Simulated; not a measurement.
LiF: single-point calculation

- system: LiF (P6₃mc, 4 atoms in the cell)
- method: DFT PBEsol, scalar-relativistic, plane waves, PAW, no spin polarisation

The structure derives from a Materials Project entry.

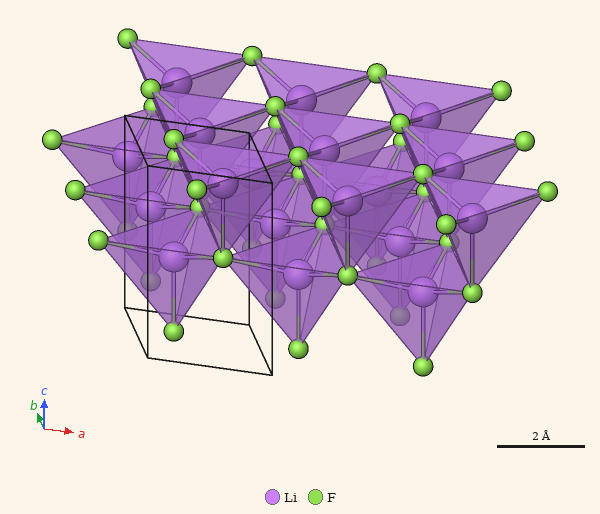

**Figure 1.** The input geometry (polyhedral view of the cell of the calculation, repeated 3 × 3 × 1, seen at an oblique angle; polyhedra are completed across the faces of the cell).

### Input
```yaml
crystal:
  lattice:
    - [3.0609398175, 0.0, 0.0]
    - [-1.5304699087, 2.6508516414, 0.0]
    - [0.0, 0.0, 4.80732457]
  atoms:
    - { symbol: Li, position: [0.33333333, 0.66666667, 0.38115426] }
    - { symbol: Li, position: [0.66666667, 0.33333333, 0.88115426] }
    - { symbol: F, position: [0.33333333, 0.66666667, 0.99384374] }
    - { symbol: F, position: [0.66666667, 0.33333333, 0.49384374] }
basis:
  ecutwfc: 420
  fft_grid_basis: typed
kpoints:
  mp_grid: { grid: [12, 12, 6] }
hamiltonian:
  xc: pbesol
  pseudopotentials: { kind: paw }
scf:
  occupations: { method: gaussian, width: 0.05 }
  n_extra_bands: 6
output:
  forces: true
  stress: false
  eigenvalues: true
  bader: false
  write_density: false
  volumetric_format: npy
  band_densities:
    - { e_range: [-4.47, -3.86] }
    - { e_range: [3.86, 4.47] }
    - { e_range: [-6.15, -3.84] }
    - { e_range: [-23.25, -22.93] }
  dos:
    e_range: [-30, 8]
    de: 0.02
    method: { smearing: { sigma: 0.03, scheme: gaussian } }
    projected: { site_lists: { F: [F], Li: [Li] } }
checkpoint:
  read: start.run
  write: ck
  compress: false
  write_wavefunctions: false
  write_every: 100000
```

Machine: 1 thread of Arm Neoverse N1, 98 GiB of memory available, shared host.

Command:
```bash
dft run input.yaml --threads 1 --pin off --max-ram 2560MiB --backend cpu --events-out ev --progress --plain --runs-dir out
```

### What the program printed
```
scf.n_extra_bands = 6 over 10 filled bands (N_el = 20.0): the run solves 16 bands
Engine: dft, aarch64-unknown-linux-gnu
Pseudopotentials: kind: paw
Pseudopotential: Li, paw, valence charge 3, recommended cutoff 420 eV (normal), Li.paw
Pseudopotential: F, paw, valence charge 7, recommended cutoff 420 eV (normal), F.paw
Functional definition: PBEsol
  exchange = pbesol_x
  correlation = pbesol_c
Crystal: 4 atoms, lattice volume = 39.007 Å³
Basis set: ecut = 420 eV, 761 PW (Γ), exchange–correlation on 48×48×72 points (8 copies of the dense FFT grid, shifted against one another)
Bands: 16, of which v1, the nominal top of the filled ones, is band 10 counted from 1 (9 counted from 0)
Symmetry: 12 space group operations
Space group: P63mc (ITA 186), of the structure as read, at distance tolerance 3.4e-5 Å
k-points: 76 of 864 (time reversal used)
Non-local potential: Li, projectors of the file, l = 0: 3, l = 1: 2, l = 2: 1
Non-local potential: F, projectors of the file, l = 0: 2, l = 1: 2, l = 2: 1
PAW form: soft (Blöchl's): semilocal exchange-correlation on the pseudo side does not see the compensation charge
PAW frozen core: F, regenerated for the run's functional, and the local potential with it (the file was generated under x = pbe(κ = 0.804, μ = 0.2195149727645171), c = pbe(β = 0.06672455060314922))
PAW one-centre angular grid: Li, 110 points (default); XC on 64 Gauss nodes
PAW one-centre angular grid: F, 110 points (default); XC on 64 Gauss nodes
Initial density: read from a saved state, or passed on in memory by an earlier SCF of this step, an earlier step, the calling program or the single point that the run made first
Stability of the state it starts from, as read at its close in the unpolarized treatment: not read negative (Ritz values of 1 − χ₀K, real part plus size of imaginary part, from 0.96 to 2.6, by its mixing steps under the symmetry group of the SCF that read it)
Initial wavefunctions: pseudopotential atomic-orbital guess
Functional: x = pbesol(κ = 0.804, μ = 0.12345679012345678), c = pbesol(β = 0.046)
iter 1 solved again at ethr=2.24e-7 eV; its pass at ethr=3.10e-3 eV (dr2=4.47e-5 eV) is discarded
SCF iter   1: F=—  HF=-2013.023256 eV  |F-HF|=—  |Δ(HF+E_count)|=         —  Δρ=1.79e-6  dr2=7.70e-10  ethr=2.24e-7  ⟨swp⟩=2.1  Hψ=8235  notcnv=0
eigensolver tolerance schedule: the retry pair's looser diagonalisation over-reported the residual by 58109.64 of it (diagonalisation noise at an unbounded share of the residual, at the tolerance the schedule requests for it); recorded, not acted on — ethr = c·dr2/N_el stays at c = 1.0e-1
preconditioner: auto → none  [insulator: Δε(μ)=7.748 eV  Ē_g=20.545 eV  σ=0.050 eV  W_gap=1.00  n_scr=8 (ndim 8)  ℏωp=23.8 eV  f_vac=0.070  D(μ)=0.00/eV (n_scr^D=0)  ε∞_Penn≈2.3]
SCF iter   2: F=-2013.023256 eV  HF=-2013.023256 eV  |F-HF|=5.48e-11  |Δ(HF+E_count)|=   5.20e-8  Δρ=1.24e-6  dr2=3.10e-10  ethr=3.85e-12  ⟨swp⟩=4.7  Hψ=4317  notcnv=0
SCF 1 converged in 2 iterations: F = -2013.023256 eV  dr2 = 3.10e-10
  greatest PAW one-centre occupation: 1.000 electrons in one spin orbital (limit 2), on the Li atom at site 1 (counted from 0), in its partial waves of l = 0
SCF converged after 2 iterations
Free energy (F): -2013.023256 eV
Harris-Foulkes:  -2013.023256 eV  (|F-HF|=5.48e-11)
Internal energy: -2013.023256 eV  (E = F + TS)
E sigma→0 (E₀):  -2013.023256 eV
Fermi energy:    3.092608 eV
--- Per-component energies (eV) ---
  E_band       = -262.357911
  E_kinetic    = 460.158955
  E_local      = -1462.982288  (includes V_loc(G=0)·N_el)
  E_nonlocal   = 81.960448
  E_hartree    = 523.474725
  E_xc         = -180.305408
  E_vxc        = -232.724215  (∫ρ·V_xc dr)
  E_paw        = -427.144723  (= ΣΔE_a)
  E_vpaw       = -155.723477  (= ΣTr[D̂ρ^β])
  E_aug_tail   = 0.003894  (compensation charges beyond the density's cutoff)
  E_ewald      = -1008.273745
  E_core_change = 0.084885  (= ΣΔE_core)
  E_smearing   = -0.000000  (= −TS)
  E_closure    = 0.000000  (closes the sum)
  Σ components = -2013.023256   (vs F -2013.023256, Δ=0.00e0)
--- Forces (eV/Å), atoms counted from 1 ---
  atom   1  Li    -0.00000000    -0.00000000    -0.00172376
  atom   2  Li     0.00000000     0.00000000    -0.00172376
  atom   3  F      0.00000000     0.00000000     0.00172148
  atom   4  F      0.00000000    -0.00000000     0.00172148
  max |Σ_I F_I| component: 4.56e-6 eV/Å
--- Band table (eV; the first three rows and the last of 76) ---
  k-point 0: bands = ["-40.4867", "-40.4390", "-20.1236", "-19.8826", "-3.0283", "-1.2600", "-1.2600", "-0.9329", "-0.9329", "-0.7815", "6.9667", "11.2546", "14.5276", "17.8459", "17.8459", "18.9499"]
  k-point 1: bands = ["-40.4835", "-40.4422", "-20.1088", "-19.9002", "-2.8913", "-1.2381", "-1.2381", "-0.9551", "-0.9551", "-0.9518", "7.1829", "10.7466", "14.9936", "17.8514", "17.8514", "18.7943"]
  k-point 2: bands = ["-40.4747", "-40.4509", "-20.0676", "-19.9473", "-2.5107", "-1.3968", "-1.1785", "-1.1785", "-1.0151", "-1.0151", "7.7863", "9.7270", "15.9060", "17.8945", "17.9170", "17.9170"]
  k-point 75: bands = ["-40.4329", "-40.4329", "-19.9053", "-19.9053", "-2.4028", "-2.4028", "-2.1446", "-2.1446", "-1.1668", "-1.1668", "11.6735", "11.6735", "12.6970", "12.6970", "17.8891", "17.8891"]
--- Band densities, each state counted as filled ---
  window                                       electrons  max residual (eV)  cut levels
  e_range: [-4.47, -3.86]                       4.178241             1.8e-6           0
  e_range: [3.86, 4.47]                         0.062500             4.6e-4           0
  e_range: [-6.15, -3.84]                      12.000000             2.3e-6           0
  e_range: [-23.25, -22.93]                     4.000000             1.1e-6           0
```

### Results in brief

```json
{"quantity": "outcome", "value": "converged"}
{"quantity": "space group (tolerance 0.01 Å)", "value": "P6₃mc (186)"}
{"quantity": "electrons treated", "value": "20"}
{"quantity": "free energy", "value": "−2013.0233 eV"}
{"quantity": "Fermi energy", "value": "3.093 eV"}
{"quantity": "gap on the k-point mesh", "value": "7.75 eV"}
{"quantity": "largest force (length of the vector)", "value": "0.002 eV/Å"}
{"quantity": "wall time", "value": "7.4 s"}
{"quantity": "peak memory", "value": "0.32 GiB"}
```
